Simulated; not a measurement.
**CH9AsBN: geometry relaxation**

- system: CH9AsBN
- method: RKS PBE0-D4/def2-SVP

The input holds or restrains some coordinates. Forces given for the steps count only the free coordinates. Figures and captions count atoms from 1; the log counts them from 0 in places.

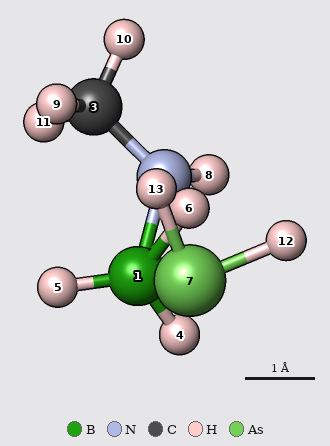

Figure 1. The starting structure (ball-and-stick view, seen at an oblique angle; atoms are numbered from 1 in the order of the input). Bond lengths as drawn: As–H 1.52 Å, B–H 1.18 to 1.42 Å, B–N 1.58 Å, C–H 1.09 to 1.10 Å, C–N 1.45 Å and H–N 1.01 Å.

Input
```yaml
crystal:
  periodic: [false, false, false]
  atoms:
    - {symbol: B, position_ang: [-0.709000, 0.915200, 0.309700]}
    - {symbol: N, position_ang: [0.170200, -0.321600, 0.757700]}
    - {symbol: C, position_ang: [-0.227300, -1.654800, 0.363400]}
    - {symbol: H, position_ang: [-0.751100, 1.759100, 1.137700]}
    - {symbol: H, position_ang: [-1.738600, 0.602800, -0.180400]}
    - {symbol: H, position_ang: [0.567900, 0.553800, -0.193400]}
    - {symbol: As, position_ang: [0.451800, 1.872900, -1.436500]}
    - {symbol: H, position_ang: [0.531100, -0.287900, 1.699700]}
    - {symbol: H, position_ang: [-0.417500, -1.660200, -0.711500]}
    - {symbol: H, position_ang: [0.565100, -2.376700, 0.577800]}
    - {symbol: H, position_ang: [-1.145000, -1.979500, 0.870100]}
    - {symbol: H, position_ang: [1.882700, 1.922500, -0.930700]}
    - {symbol: H, position_ang: [0.819700, 0.654500, -2.263600]}
basis:
  gaussian: {orbitals: def2-SVP}
hamiltonian: {xc: pbe0, dispersion: d4}
relax: {f_tol: 0.04, max_steps: 150, escape_saddle: false, constraints: [{distance: [0, 6]}, {distance: [1, 5]}, {distance: [0, 1]}, {distance: [5, 6]}]}
```

Hardware: 8 threads of Arm Neoverse V2, 23 GiB of memory available, shared host.

Run as:
```bash
dft run in.yaml --threads 8 --pin off --events-out ev --progress --plain --max-ram 19148MiB
```

The program's output
```
Functional definition: PBE0
  name "PBE0"
  cite "Adamo & Barone, J. Chem. Phys. 110, 6158 (1999) doi:10.1063/1.478522"
  cite "Perdew, Burke & Ernzerhof, Phys. Rev. Lett. 77, 3865 (1996) doi:10.1103/PhysRevLett.77.3865"
  parent pbe
  parameter a = 0.25
  parameter kappa = 0.804
  parameter beta = 0.06672455060314922
  exchange = (1 - a)*pbe_x(kappa = kappa, mu = beta*pi^2/3) + a*exact_x
  correlation = pbe_c(beta = beta)
1319 factors; integrals over basis functions are off by at most 4.4e-4 eV
mean field evaluation 1: about -64163.1026 eV, gradient 4.7e1 eV
mean field evaluation 2: about -64156.8816 eV, gradient 6.9e1 eV
mean field evaluation 4: about -64168.4597 eV, gradient 3.0e0 eV
mean field evaluation 8: about -64168.5108 eV, gradient 8.2e-2 eV
mean field evaluation 16: about -64168.5108 eV, gradient 4.4e-5 eV
mean field -64168.51078408 eV, -2358.1492763361 hartree, gradient 4.4e-5 eV, S^2 0.000000; 0 other end points of the search recorded, 0 dependent functions left out
the calculation of the forces begins
reference -64168.51081091 eV, -2358.1492773220 hartree; 30, 30 occupied and 89, 89 virtual orbitals, 1319 factors
relax step   1: F+E_penalty+E_count = -64168.72388902 eV  Δ(F+E_penalty+E_count) = +0.000e0 eV  max|allowed force component| = 6.379e-1 eV/Å  Δτ_max = 0.0000 Å  (25 SCF iters, accepted)
  distance B 0 - As 6 held at 2.305181 Å   reaction = +2.0346e-1 eV/Å
  distance N 1 - H 5 held at 1.352435 Å   reaction = +1.6881e-1 eV/Å
  distance B 0 - N 1 held at 1.582204 Å   reaction = +6.1848e-1 eV/Å
  distance H 5 - As 6 held at 1.816260 Å   reaction = -6.3623e-1 eV/Å
these checks for a lower state are left out or cut short: starts, cluster_reference, orbital_swaps, neighbouring_geometries, increment
1319 factors; integrals over basis functions are off by at most 4.4e-4 eV
mean field -64168.58401877 eV, -2358.1519676612 hartree, gradient 2.4e-5 eV, S^2 0.000000; 0 other end points of the search recorded, 0 dependent functions left out
the calculation of the forces begins
reference -64168.58404571 eV, -2358.1519686514 hartree; 30, 30 occupied and 89, 89 virtual orbitals, 1319 factors
relax step   2: F+E_penalty+E_count = -64168.79770671 eV  Δ(F+E_penalty+E_count) = -7.382e-2 eV  max|allowed force component| = 3.125e-1 eV/Å  Δτ_max = 0.1015 Å  (29 SCF iters, accepted)
  distance B 0 - As 6 held at 2.305181 Å   reaction = +4.3222e-1 eV/Å
  distance N 1 - H 5 held at 1.352435 Å   reaction = +2.9393e-1 eV/Å
  distance B 0 - N 1 held at 1.582204 Å   reaction = +3.8988e-1 eV/Å
  distance H 5 - As 6 held at 1.816260 Å   reaction = -6.2945e-1 eV/Å
these checks for a lower state are left out or cut short: starts, cluster_reference, orbital_swaps, neighbouring_geometries, increment
1319 factors; integrals over basis functions are off by at most 4.4e-4 eV
mean field -64168.61324648 eV, -2358.1530417598 hartree, gradient 2.3e-5 eV, S^2 0.000000; 0 other end points of the search recorded, 0 dependent functions left out
the calculation of the forces begins
reference -64168.61327342 eV, -2358.1530427501 hartree; 30, 30 occupied and 89, 89 virtual orbitals, 1319 factors
relax step   3: F+E_penalty+E_count = -64168.82694944 eV  Δ(F+E_penalty+E_count) = -2.924e-2 eV  max|allowed force component| = 2.064e-1 eV/Å  Δτ_max = 0.0467 Å  (29 SCF iters, accepted)
  distance B 0 - As 6 held at 2.305181 Å   reaction = +2.7606e-1 eV/Å
  distance N 1 - H 5 held at 1.352435 Å   reaction = +5.0754e-1 eV/Å
  distance B 0 - N 1 held at 1.582204 Å   reaction = +3.6062e-1 eV/Å
  distance H 5 - As 6 held at 1.816260 Å   reaction = -6.2003e-1 eV/Å
these checks for a lower state are left out or cut short: starts, cluster_reference, orbital_swaps, neighbouring_geometries, increment
1319 factors; integrals over basis functions are off by at most 4.8e-4 eV
mean field evaluation 32: about -64168.5750 eV, gradient 2.1e-2 eV
mean field -64168.60673399 eV, -2358.1528024302 hartree, gradient 2.3e-5 eV, S^2 0.000000; 0 other end points of the search recorded, 0 dependent functions left out
the calculation of the forces begins
reference -64168.60676082 eV, -2358.1528034164 hartree; 30, 30 occupied and 89, 89 virtual orbitals, 1319 factors
relax step   4: F+E_penalty+E_count = -64168.82121472 eV  Δ(F+E_penalty+E_count) = +5.735e-3 eV  max|allowed force component| = 5.404e-1 eV/Å  Δτ_max = 0.0494 Å  (29 SCF iters, rejected (line search))
  distance B 0 - As 6 held at 2.305181 Å   reaction = +4.3632e-1 eV/Å
  distance N 1 - H 5 held at 1.352435 Å   reaction = +8.8412e-1 eV/Å
  distance B 0 - N 1 held at 1.582204 Å   reaction = +6.7708e-1 eV/Å
  distance H 5 - As 6 held at 1.816260 Å   reaction = -6.4938e-1 eV/Å
these checks for a lower state are left out or cut short: starts, cluster_reference, orbital_swaps, neighbouring_geometries, increment
1319 factors; integrals over basis functions are off by at most 4.7e-4 eV
mean field -64168.62050705 eV, -2358.1533085811 hartree, gradient 2.2e-5 eV, S^2 0.000000; 0 other end points of the search recorded, 0 dependent functions left out
the calculation of the forces begins
reference -64168.62053399 eV, -2358.1533095708 hartree; 30, 30 occupied and 89, 89 virtual orbitals, 1319 factors
relax step   5: F+E_penalty+E_count = -64168.83457865 eV  Δ(F+E_penalty+E_count) = -7.629e-3 eV  max|allowed force component| = 5.307e-2 eV/Å  Δτ_max = 0.0243 Å  (29 SCF iters, accepted)
  distance B 0 - As 6 held at 2.305181 Å   reaction = +3.4769e-1 eV/Å
  distance N 1 - H 5 held at 1.352435 Å   reaction = +6.4936e-1 eV/Å
  distance B 0 - N 1 held at 1.582204 Å   reaction = +4.3984e-1 eV/Å
  distance H 5 - As 6 held at 1.816260 Å   reaction = -6.9801e-1 eV/Å
these checks for a lower state are left out or cut short: starts, cluster_reference, orbital_swaps, neighbouring_geometries, increment
1319 factors; integrals over basis functions are off by at most 4.9e-4 eV
mean field -64168.62125242 eV, -2358.1533359729 hartree, gradient 2.2e-5 eV, S^2 0.000000; 0 other end points of the search recorded, 0 dependent functions left out
the calculation of the forces begins
reference -64168.62127937 eV, -2358.1533369631 hartree; 30, 30 occupied and 89, 89 virtual orbitals, 1319 factors
relax step   6: F+E_penalty+E_count = -64168.83548528 eV  Δ(F+E_penalty+E_count) = -9.066e-4 eV  max|allowed force component| = 1.261e-2 eV/Å  Δτ_max = 0.0172 Å  (30 SCF iters, accepted)
  distance B 0 - As 6 held at 2.305181 Å   reaction = +3.6082e-1 eV/Å
  distance N 1 - H 5 held at 1.352435 Å   reaction = +7.2923e-1 eV/Å
  distance B 0 - N 1 held at 1.582204 Å   reaction = +4.2659e-1 eV/Å
  distance H 5 - As 6 held at 1.816260 Å   reaction = -7.1858e-1 eV/Å
1319 factors; integrals over basis functions are off by at most 4.9e-4 eV
mean field evaluation 64: about -64168.6213 eV, gradient 5.8e-3 eV
```

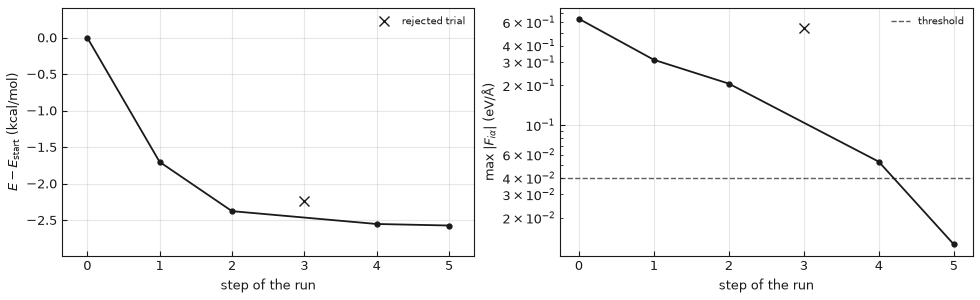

Figure 2. Progress of the restrained relaxation, step by step (the first geometry is step 0 here and step 1 in the log).

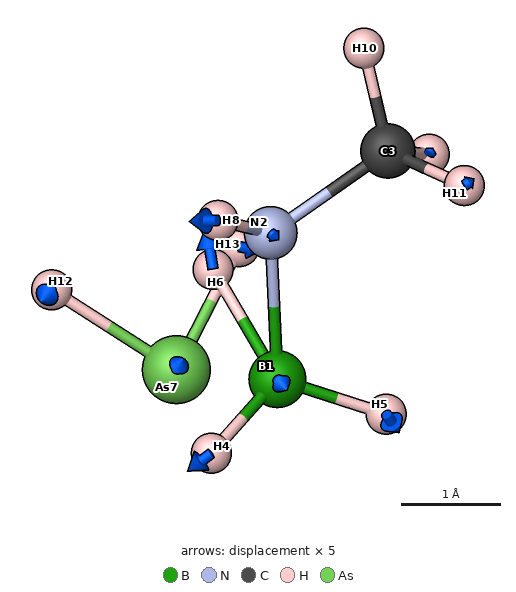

Figure 3. The starting structure with the displacements as blue arrows, magnified 5 times (ball-and-stick view, seen at a tilt). The two geometries are laid on each other by the best rigid fit. The energy falls by 2.57 kcal/mol in 5 geometry steps. Largest force component: 0.64 eV/Å at the start, 0.013 eV/Å at the end. The line search rejected the trial step at point 3 (counted from 0) and went back. The largest move after the best rigid fit is that of H6, 0.091 Å. Largest moves by element: H 0.091 Å, As 0.047 Å, B 0.045 Å, N 0.024 Å, C 0.002 Å. Among the contacts that change: B1–H6 1.419 → 1.540 Å, B1–H4 1.183 → 1.210 Å, As7–H12 1.518 → 1.527 Å, C3–H10 1.093 → 1.101 Å. Among the angles that change: H12–As7–H13 88.8° → 93.0°, C3–N2–H8 112.6° → 115.6°, H4–B1–H5 116.6° → 119.6°. (Atoms are counted from 1 in the order of the input.)

```
mean field -64168.62125242 eV, -2358.1533359729 hartree, gradient 2.2e-5 eV, S^2 0.000000; 1 other end points of the search recorded, 0 dependent functions left out
the calculation of the forces begins
reference -64168.62127937 eV, -2358.1533369631 hartree; 30, 30 occupied and 89, 89 virtual orbitals, 1319 factors
Total energy: -64168.83551223 eV, -2358.1612098755 hartree
Atom 0 at    -0.744547     0.914745     0.337330 Å, force     0.432407    -0.177453    -0.156225 eV/Å
Atom 1 at     0.146170    -0.321732     0.762910 Å, force     0.018683     0.771968    -0.644458 eV/Å
Atom 2 at    -0.227306    -1.656999     0.363049 Å, force     0.001308    -0.012606     0.000209 eV/Å
Atom 3 at    -0.733697     1.821282     1.139149 Å, force    -0.006062    -0.000561     0.001026 eV/Å
Atom 4 at    -1.776745     0.626838    -0.227383 Å, force    -0.000981    -0.007843     0.002610 eV/Å
Atom 5 at     0.635522     0.492519    -0.199697 Å, force    -0.189796    -0.972986     0.987135 eV/Å
Atom 6 at     0.449620     1.838965    -1.404406 Å, force    -0.256755     0.391806    -0.207422 eV/Å
Atom 7 at     0.581924    -0.242373     1.675675 Å, force     0.004784    -0.003932     0.004312 eV/Å
Atom 8 at    -0.414267    -1.673648    -0.721992 Å, force    -0.001872     0.004421     0.000323 eV/Å
Atom 9 at     0.576690    -2.378695     0.573981 Å, force     0.000135     0.003600     0.003914 eV/Å
Atom 10 at    -1.152065    -2.002325     0.859476 Å, force     0.000620     0.006285     0.000035 eV/Å
Atom 11 at     1.877088     1.944139    -0.871451 Å, force     0.000476     0.000855     0.006090 eV/Å
Atom 12 at     0.781613     0.637384    -2.286638 Å, force    -0.002947    -0.003556     0.002452 eV/Å
Dipole moment:     0.262268    -0.556105     0.298176 e Å
```

Trajectory as extended XYZ (Å, eV, eV/Å), 6 frames, from step=1 to step=6
```
13
Properties=species:S:1:pos:R:3:forces:R:3 step=1 energy=-64168.72389
B    -0.7090    0.9152    0.3097    0.3224  -0.5347   0.3266
N     0.1702   -0.3216    0.7577   -0.3323   0.3179  -0.5399
C    -0.2273   -1.6548    0.3634    0.1306   0.4309   0.0177
H    -0.7511    1.7591    1.1377    0.1371   0.6379   0.3339
H    -1.7386    0.6028   -0.1804   -0.5475  -0.1160  -0.5600
H     0.5679    0.5538   -0.1934    0.5728  -0.9027   0.5153
As    0.4518    1.8729   -1.4365   -0.3564   0.2480  -0.0318
H     0.5311   -0.2879    1.6997    0.2052   0.3387   0.1645
H    -0.4175   -1.6602   -0.7115   -0.0725  -0.1127  -0.3071
H     0.5651   -2.3767    0.5778    0.1879  -0.2067  -0.0015
H    -1.1450   -1.9795    0.8701   -0.2431  -0.0807   0.0697
H     1.8827    1.9225   -0.9307    0.1250   0.1455   0.1944
H     0.8197    0.6545   -2.2636   -0.1294  -0.1653  -0.1818
13
Properties=species:S:1:pos:R:3:forces:R:3 step=2 energy=-64168.79771
B    -0.7149    0.9040    0.3354    0.1838  -0.0101  -0.1847
N     0.1703   -0.3333    0.7701   -0.3857   0.5480  -0.4346
C    -0.2209   -1.6650    0.3637    0.0301   0.1616   0.0360
H    -0.7081    1.8353    1.1044    0.0015  -0.0514   0.1397
H    -1.7338    0.6466   -0.2630   -0.0764  -0.1384   0.0889
H     0.5958    0.5258   -0.1839    0.2727  -0.8127   0.5690
As    0.4439    1.8484   -1.4194   -0.2769   0.2496   0.0191
H     0.5622   -0.2810    1.7038    0.0736   0.1538  -0.0124
H    -0.4098   -1.6761   -0.7181   -0.0050  -0.0080  -0.0883
H     0.5740   -2.3939    0.5746    0.0478  -0.0464  -0.0009
H    -1.1476   -1.9966    0.8620   -0.0532  -0.0319   0.0089
H     1.8566    1.9638   -0.8417    0.0290  -0.0820  -0.1750
H     0.7324    0.6223   -2.2878    0.1588   0.0678   0.0343
13
Properties=species:S:1:pos:R:3:forces:R:3 step=3 energy=-64168.82695
B    -0.7290    0.9114    0.3339    0.1890  -0.1084  -0.0539
N     0.1563   -0.3253    0.7700   -0.1959   0.6057  -0.5326
C    -0.2239   -1.6590    0.3618    0.0274   0.0832   0.0182
H    -0.7256    1.8262    1.1305    0.0149  -0.0641  -0.0234
H    -1.7645    0.6267   -0.2339    0.0711  -0.0066   0.0354
H     0.6087    0.5144   -0.1888    0.0913  -0.8897   0.7666
As    0.4485    1.8456   -1.4139   -0.2155   0.2786  -0.1297
H     0.5632   -0.2630    1.6976    0.0370   0.0897  -0.0381
H    -0.4139   -1.6700   -0.7218    0.0024   0.0061  -0.0238
H     0.5790   -2.3829    0.5682    0.0032  -0.0118   0.0013
H    -1.1486   -2.0020    0.8595   -0.0073  -0.0064  -0.0026
H     1.8782    1.9472   -0.8783   -0.0329  -0.0116  -0.0306
H     0.7715    0.6307   -2.2849    0.0155   0.0351   0.0134
13
Properties=species:S:1:pos:R:3:forces:R:3 step=4 energy=-64168.82122 accepted=F
B    -0.7479    0.9049    0.3373    0.7088  -0.1239  -0.1628
N     0.1438   -0.3343    0.7527    0.1576   1.4734  -0.5372
C    -0.2205   -1.6534    0.3673   -0.2589  -0.5404  -0.1830
H    -0.7034    1.8139    1.1333   -0.0750  -0.0065   0.0474
H    -1.7716    0.6274   -0.2253   -0.2366  -0.0487  -0.0714
H     0.6256    0.4769   -0.2162   -0.1670  -0.9013   1.0128
As    0.4440    1.8443   -1.3978   -0.2223   0.3409  -0.2367
H     0.5594   -0.2393    1.6688    0.1431  -0.0242   0.1571
H    -0.4049   -1.6772   -0.7181    0.0034  -0.0517  -0.0168
H     0.5748   -2.3792    0.5911    0.0343  -0.0297  -0.0126
H    -1.1498   -1.9852    0.8607   -0.0690  -0.1045   0.0037
H     1.8712    1.9500   -0.8604   -0.0235  -0.0092  -0.0053
H     0.7792    0.6514   -2.2934    0.0051   0.0259   0.0049
13
Properties=species:S:1:pos:R:3:forces:R:3 step=5 energy=-64168.83458
B    -0.7403    0.9147    0.3381    0.3875  -0.2101  -0.1644
N     0.1477   -0.3227    0.7667   -0.0310   0.7585  -0.5780
C    -0.2250   -1.6564    0.3624   -0.0139  -0.0319  -0.0133
H    -0.7271    1.8219    1.1371   -0.0081   0.0175   0.0201
H    -1.7718    0.6270   -0.2280   -0.0058  -0.0016   0.0079
H     0.6268    0.4992   -0.1946   -0.1082  -0.9384   0.9223
As    0.4480    1.8391   -1.4076   -0.2303   0.3571  -0.1916
H     0.5695   -0.2468    1.6867    0.0194   0.0094  -0.0227
H    -0.4124   -1.6706   -0.7228    0.0051   0.0104   0.0049
H     0.5788   -2.3794    0.5707   -0.0023   0.0109   0.0050
H    -1.1503   -2.0041    0.8568    0.0061   0.0080  -0.0006
H     1.8774    1.9432   -0.8770   -0.0120   0.0012  -0.0017
H     0.7787    0.6350   -2.2884   -0.0065   0.0091   0.0121
13
Properties=species:S:1:pos:R:3:forces:R:3 step=6 energy=-64168.83549
B    -0.7445    0.9147    0.3373    0.4324  -0.1775  -0.1562
N     0.1462   -0.3217    0.7629    0.0187   0.7720  -0.6445
C    -0.2273   -1.6570    0.3630    0.0013  -0.0126   0.0002
H    -0.7337    1.8213    1.1391   -0.0061  -0.0006   0.0010
H    -1.7767    0.6268   -0.2274   -0.0010  -0.0078   0.0026
H     0.6355    0.4925   -0.1997   -0.1898  -0.9730   0.9871
As    0.4496    1.8390   -1.4044   -0.2568   0.3918  -0.2074
H     0.5819   -0.2424    1.6757    0.0048  -0.0039   0.0043
H    -0.4143   -1.6736   -0.7220   -0.0019   0.0044   0.0003
H     0.5767   -2.3787    0.5740    0.0001   0.0036   0.0039
H    -1.1521   -2.0023    0.8595    0.0006   0.0063   0.0000
H     1.8771    1.9441   -0.8715    0.0005   0.0009   0.0061
H     0.7816    0.6374   -2.2866   -0.0029  -0.0036   0.0025
```

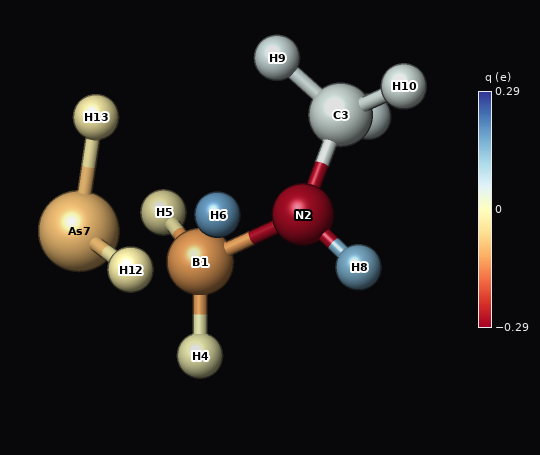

Figure 4. Mulliken charges, as the colour of each atom (ball-and-stick view, seen at a tilt; atoms are numbered from 1 in the order of the input). By element: B −0.12, N −0.27, C +0.05, H −0.02 to +0.18 and As −0.09 e.

Summary

```csv
quantity,value
outcome,converged under the restraints of the input
total energy,−64168.8355 eV
mean-field energy,−64168.6213 eV
dispersion energy,−0.2142 eV
SCF solution under orbital rotations,stable
"largest force (length of the vector) at the end, held atoms and coordinates included",1.399 eV/Å
dipole moment,3.28 D
wall time,8 s (CPU time 46 s)
peak memory,0.31 GiB
```
